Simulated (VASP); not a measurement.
## Single-point calculation, with input and output: CuAu

The run: single-point calculation of CuAu (2 atoms in the cell). Method and program: Kohn-Sham DFT of a periodic cell, PBE, VASP PAW PBE potentials, recommended, no spin polarisation (VASP 6.6.1).

The structure derives from an entry of the Crystallography Open Database. It belongs to a series of runs on one base structure; here: grid = ENCUT=280 k=7x7x5 ISMEAR=1 SIGMA=0.2 PREC=Accurate EDIFF=1e-06 LREAL=False ADDGRID=False LASPH=True; atoms moved at random by about 0.1 A.

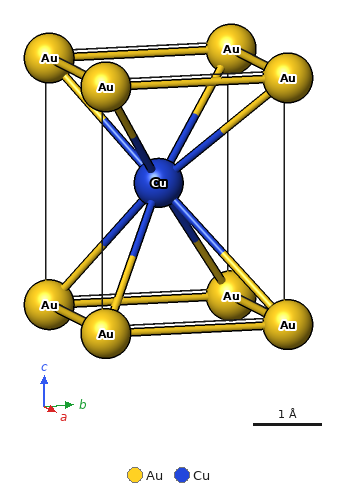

Figure 1. The structure as given in the input (ball-and-stick view of the cell of the calculation, seen slightly off an axis). Near neighbours in the crystal (not all of them lie inside the picture): Au has 4 Au at 2.81 Å and 8 Cu at 2.52 to 2.90 Å; Cu has 8 Au at 2.52 to 2.90 Å and 4 Cu at 2.81 Å.

**INCAR**
```
SYSTEM = CuAu
ADDGRID  = .FALSE.      
ALGO     = Normal         ! electronic algorithm
EDIFF    = 1E-6           ! SCF threshold, eV
ENCUT    = 280            ! plane-wave cutoff, eV
GGA      = PE             ! functional
ISIF     = 2              ! what is computed and relaxed
ISMEAR   = 1              ! smearing method
LASPH    = .TRUE.         ! aspherical terms in the spheres
LCHARG   = .FALSE.        ! write CHGCAR
LREAL    = .FALSE.        ! projectors in reciprocal space
LWAVE    = .FALSE.        ! write WAVECAR
NBANDS   = 18             ! bands
NELM     = 100            ! most SCF steps
PREC     = Accurate       ! precision mode
SIGMA    = 0.2            ! smearing width, eV
```

**KPOINTS**
```
k-points
0
G
  7 7 5
  0 0 0
```

**POSCAR**
```
CuAu
1.0
    2.8107494552      0.0000000000      0.0000000000
    0.0000000000      2.8107494552      0.0000000000
    0.0000000000      0.0000000000      3.6850000000
Au Cu
1 1
Direct
    0.0257070000      0.0114430000     -0.0258500000
    0.4994280000      0.4658820000      0.5068750000
```

Machine: 1 thread of Intel Xeon @ 2.90GHz (Ice Lake), 64 GiB of memory available, shared host.

Run as:
```bash
cat potpaw_PBE.64/Au/POTCAR potpaw_PBE.64/Cu/POTCAR > POTCAR
mpirun -np 1 vasp_std > vasp.out
```

**OSZICAR**
```
N       E                     dE             d eps       ncg     rms          rms(c)
DAV:   1     0.892512969895E+02    0.89251E+02   -0.74635E+03  4862   0.102E+03
DAV:   2    -0.550548644228E+01   -0.94757E+02   -0.88997E+02  4532   0.217E+02
DAV:   3    -0.791452251133E+01   -0.24090E+01   -0.23925E+01  5220   0.432E+01
DAV:   4    -0.794545569716E+01   -0.30933E-01   -0.30925E-01  5314   0.404E+00
DAV:   5    -0.794641605773E+01   -0.96036E-03   -0.96033E-03  5606   0.776E-01    0.117E+01
DAV:   6    -0.741011509527E+01    0.53630E+00   -0.67915E+00  4752   0.651E+01    0.549E+00
DAV:   7    -0.703904399551E+01    0.37107E+00   -0.26053E+00  5194   0.687E+01    0.566E+00
DAV:   8    -0.698346207658E+01    0.55582E-01   -0.20332E-01  5862   0.997E+00    0.273E+00
DAV:   9    -0.697626414875E+01    0.71979E-02   -0.17775E-02  6804   0.299E+00    0.847E-02
DAV:  10    -0.697614792061E+01    0.11623E-03   -0.15669E-03  5390   0.431E-01    0.768E-02
DAV:  11    -0.697614667047E+01    0.12501E-05   -0.56381E-05  6280   0.988E-02    0.227E-02
DAV:  12    -0.697614250317E+01    0.41673E-05   -0.77784E-06  5524   0.795E-02    0.116E-02
DAV:  13    -0.697614296258E+01   -0.45941E-06   -0.50439E-07  2598   0.119E-02
   1 F= -.69761430E+01 E0= -.69761773E+01  d E =0.102898E-03
```

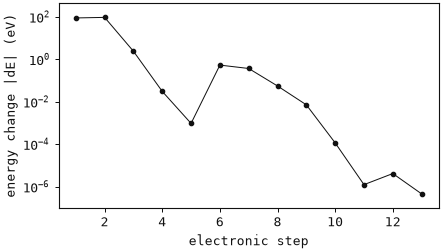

Figure 2. Convergence of the self-consistent field: energy change |dE| against the electronic step. It takes 13 electronic steps. The density is held fixed in the first few steps, and dE rises again when its update begins.

**Parts of OUTCAR**
```
SYSTEM = CuAu
   EDIFF = 1E-6
   ENCUT = 280
   GGA = PE
   ISIF = 2
   ISMEAR = 1
   LASPH = .TRUE.
   LREAL = .FALSE.
   NELM = 100
   PREC = Accurate

 Found    123 irreducible k-points:

 Following reciprocal coordinates:
            Coordinates               Weight
  0.000000  0.000000  0.000000      1.000000
  0.142857  0.000000  0.000000      2.000000
  0.000000  0.142857  0.000000      2.000000
  0.285714  0.000000  0.000000      2.000000
  0.000000  0.285714  0.000000      2.000000
  0.428571  0.000000  0.000000      2.000000
   k-points           NKPTS =    123   k-points in BZ     NKDIM =    123   number of bands    NBANDS=     18
   number of dos      NEDOS =    301   number of ions     NIONS =      2
   total plane-waves  NPLWV =   5120
   dimension x,y,z NGX =    16 NGY =   16 NGZ =   20
   dimension x,y,z NGXF=    32 NGYF=   32 NGZF=   40
   ions per type =               1   1
   NGX,Y,Z   is equivalent  to a cutoff of   9.46,  9.46,  9.02 a.u.
   NGXF,Y,Z  is equivalent  to a cutoff of  18.93, 18.93, 18.05 a.u.
 SYSTEM =  CuAu
   PREC   = accura    normal or accurate (medium, high low for compatibility)
   ISTART =      0    job   : 0-new  1-cont  2-samecut
   ICHARG =      2    charge: 1-file 2-atom 10-const
   ISPIN  =      1    spin polarized calculation?
   LNONCOLLINEAR =      F non collinear calculations
   LSORBIT =      F    spin-orbit coupling
   LASPH  =      T    aspherical Exc in radial PAW
   ENCUT  =  280.0 eV  20.58 Ry    4.54 a.u.   3.83  3.83  5.03*2*pi/ulx,y,z
   NELM   =    100;   NELMIN=  2; NELMDL= -5     # of ELM steps
   EDIFF  = 0.1E-05   stopping-criterion for ELM
   LREAL  =      F    real-space projection
   EDIFFG = 0.1E-04   stopping-criterion for IOM
   NSW    =      0    number of steps for IOM
   IBRION =     -1    ionic relax: 0-MD 1-quasi-New 2-CG
   NFREE  =      0    steps in history (QN), initial steepest desc. (CG)
   ISIF   =      2    stress and relaxation
   ISYM   =      2    0-nonsym 1-usesym 2-fastsym
   POTIM  = 0.5000    time-step for ionic-motion
   TEBEG  =    0.0;   TEEND  =   0.0 temperature during run
   PSTRESS=    0.0 pullay stress
   NELECT =      22.0000    total number of electrons
   NUPDOWN=      -1.0000    fix difference up-down
   EMIN   =  10.00;   EMAX   =-10.00  energy-range for DOS
   EFERMI =   0.00;   METHOD = LEGACY
   ISMEAR =     1;   SIGMA  =   0.20  broadening in eV -4-tet -1-fermi 0-gaus
   EFERMI_NEDOS =   21; number of points for ismear=-14 and -15
   IALGO  =     38    algorithm
   IMIX   =      4    mixing-type and parameters
     AMIX     =   0.40;   BMIX     =  1.00
     AMIX_MAG =   1.60;   BMIX_MAG =  1.00
  volume/ion in A,a.u.               =      14.56        98.23
  Fermi-wavevector in a.u.,A,eV,Ry     =   1.491152  2.817868 30.253005  2.223533
  Thomas-Fermi vector in A             =   2.603843
   LORBIT       =      0    0 simple, 1 ext, 2 COOP (PROOUT), +10 PAW based schemes
   GGA     = PE    functional components
   LHFCALC =     F    Hartree Fock is set to
   AEXX    =    0.0000 exact exchange contribution
   IVDW    =     0    specifies the selected vdW correction
   LEPSILON=     F    determine dielectric tensor
   LRPA    =     F    only Hartree local field effects (RPA)
 non-spin polarized calculation
 Methfessel and Paxton  Order N= 1 SIGMA  =   0.20
  energy-cutoff  :      280.00
  volume of cell :       29.11
 maximum number of plane-waves:       317
   NGX =  7   NGY =  7   NGZ = 11

 number of electron      21.9999939 magnetization

 Free energy of the ion-electron system (eV)
  ---------------------------------------------------
  ext. energy  EPLUGINS =         0.00000000
  ---------------------------------------------------
  free energy    TOTEN  =        -6.97614296 eV

  energy without entropy =       -6.97624586  energy(sigma->0) =       -6.97617726

 E-fermi :   8.7115     XC(G=0): -12.6512     alpha+bet :-13.6021

 val. band max:        8.6941266765   @ k =   0.0000  -0.4286   0.4000
 cond. band min:       8.9275398435   @ k =  -0.2857   0.1429  -0.4000
 fundamental gap:      0.2334131670
 Fermi energy:         8.7115106451

 k-point     1 :       0.0000    0.0000    0.0000
  band No.  band energies     occupation
      1      -1.0434      2.00000
      2       2.1180      2.00000
      3       2.2662      2.00000
      4       4.6134      2.00000
      5       4.6928      2.00000
      6       5.7245      2.00000
      7       5.8838      2.00000
      8       6.5454      2.00000
      9       7.0111      2.00000
     10       7.1928      2.00000
     11       7.2781      2.00000
     12      10.9304     -0.00000
     13      16.6787      0.00000
     14      18.8145      0.00000
     15      18.8974      0.00000
     16      25.3159      0.00000
     17      25.4547      0.00000
     18      26.2554      0.00000

 k-point     2 :       0.1429    0.0000    0.0000
  band No.  band energies     occupation
      1      -0.5770      2.00000
      2       2.3171      2.00000
      3       2.5607      2.00000
      4       4.3477      2.00000
      5       4.7653      2.00000
      6       5.5007      2.00000
      7       5.9516      2.00000
      8       6.4809      2.00000
      9       6.7686      2.00000
     10       6.8731      2.00000
     11       7.1419      2.00000
     12      12.1065     -0.00000
     13      15.6659      0.00000
     14      17.3553      0.00000
     15      19.6635      0.00000
     16      24.7094      0.00000
     17      26.2390      0.00000
     18      28.0252      0.00000

 k-point     3 :       0.0000    0.1429    0.0000
  band No.  band energies     occupation
      1      -0.5788      2.00000
      2       2.3039      2.00000
      3       2.5760      2.00000
      4       4.3833      2.00000
      5       4.7299      2.00000
      6       5.5134      2.00000
      7       5.9547      2.00000
      8       6.4720      2.00000
      9       6.7432      2.00000
     10       6.8510      2.00000
     11       7.1811      2.00000
     12      12.0962     -0.00000
     13      15.6850      0.00000
     14      17.3770      0.00000
     15      19.5958      0.00000
     16      24.7841      0.00000
     17      26.2621      0.00000
     18      27.9530      0.00000

 k-point     4 :       0.2857    0.0000    0.0000
  band No.  band energies     occupation
      1       0.6259      2.00000
      2       2.6892      2.00000
      3       3.4338      2.00000
      4       3.7261      2.00000
      5       4.9343      2.00000
      6       5.0541      2.00000
      7       5.9226      2.00000
      8       6.1412      2.00000
      9       6.5672      2.00000
     10       6.7788      2.00000
     11       6.9332      2.00000
     12      12.2510     -0.00000
     13      14.5115      0.00000
     14      17.2713      0.00000
     15      21.6373      0.00000
     16      22.8452      0.00000
     17      24.2938      0.00000
     18      26.5262      0.00000

 k-point     5 :       0.0000    0.2857    0.0000
  band No.  band energies     occupation
      1       0.6176      2.00000
      2       2.6789      2.00000
      3       3.4528      2.00000
      4       3.7532      2.00000
      5       4.9185      2.00000
      6       5.0815      2.00000
      7       5.9149      2.00000
      8       6.1180      2.00000
      9       6.5549      2.00000
     10       6.7402      2.00000
     11       6.9625      2.00000
     12      12.2732     -0.00000
     13      14.4880      0.00000
     14      17.2659      0.00000
     15      21.6224      0.00000
     16      22.8554      0.00000
     17      24.3211      0.00000
     18      26.6012      0.00000

 k-point     6 :       0.4286    0.0000    0.0000
  band No.  band energies     occupation
      1       1.8216      2.00000
      2       3.1228      2.00000
      3       3.2661      2.00000
      4       4.2015      2.00000
      5       4.6072      2.00000
      6       5.1761      2.00000
      7       5.8328      2.00000
      8       5.9262      2.00000
      9       6.4308      2.00000
     10       6.6746      2.00000
     11       7.4194      2.00000
     12       9.3470     -0.00007
     13      17.1774      0.00000
     14      17.7888      0.00000
     15      20.6836      0.00000
     16      21.3111      0.00000
     17      24.1200      0.00000
     18      25.1240      0.00000

 [... further k-points ...]

------------------------ aborting loop because EDIFF is reached ----------------------------------------

  FORCE on cell =-STRESS in cart. coord.  units (eV):
  Direction    XX          YY          ZZ          XY          YZ          ZX
  --------------------------------------------------------------------------------------
  -------------------------------------------------------------------------------------
  Total        0.5777164      0.4824906      0.4231912      0.1144253     -0.3537041     -0.2132911
  in kB       31.7938783     26.5532520     23.2897858      6.2972510    -19.4656499    -11.7382018
  external PRESSURE =      27.2123054 kB  Pullay stress =       0.0000000 kB

 VOLUME and BASIS-vectors are now :
 -----------------------------------------------------------------------------
  energy-cutoff  :      280.00
  volume of cell :       29.11
      direct lattice vectors                 reciprocal lattice vectors
     2.810749455  0.000000000  0.000000000     0.355776997  0.000000000  0.000000000
     0.000000000  2.810749455  0.000000000     0.000000000  0.355776997  0.000000000
     0.000000000  0.000000000  3.685000000     0.000000000  0.000000000  0.271370421

 POSITION                                       TOTAL-FORCE (eV/Angst)
 -----------------------------------------------------------------------------------
      0.07226      0.03216      3.58974        -0.302425     -0.503352      0.920029
      1.40377      1.30948      1.86783         0.302425      0.503352     -0.920029
 -----------------------------------------------------------------------------------
    total drift:                               -0.000258     -0.000699     -0.001872

  FREE ENERGIE OF THE ION-ELECTRON SYSTEM (eV)
  ---------------------------------------------------
  free  energy   TOTEN  =        -6.9761429626 eV

  energy  without entropy=       -6.9762458610  energy(sigma->0) =       -6.97617726
```

**CONTCAR**
```
CuAu
   1.00000000000000
     2.8107494551999999    0.0000000000000000    0.0000000000000000
     0.0000000000000000    2.8107494551999999    0.0000000000000000
     0.0000000000000000    0.0000000000000000    3.6850000000000001
  Au              Cu
     1     1
Direct
     0.0257069999999970    0.0114429999999999    0.9741500000000016
     0.4994280000000018    0.4658820000000006    0.5068750000000009

  0.00000000E+00  0.00000000E+00  0.00000000E+00
  0.00000000E+00  0.00000000E+00  0.00000000E+00
```

**Results in brief**

| quantity | value |
| --- | --- |
| outcome | converged |
| space group (tolerance 0.01 Å) | P1 (1) |
| electrons treated | 22 |
| free energy | −6.9761 eV |
| Fermi energy | 8.712 eV |
| gap on the k-point mesh | none (metallic) |
| pressure | 2.72 GPa |
| largest force (length of the vector) | 1.091 eV/Å |
| wall time | 14 s |
| peak memory | 0.13 GiB |

**Remarks**

Settings chosen away from the usual ones: grid = ENCUT=280 k=7x7x5 ISMEAR=1 SIGMA=0.2 PREC=Accurate EDIFF=1e-06 LREAL=False ADDGRID=False LASPH=True; atoms moved at random by about 0.1 A. The settings depart from the standard set-up of this series, which can bear on the numbers. Spin–orbit coupling is left out, which matters for Au.
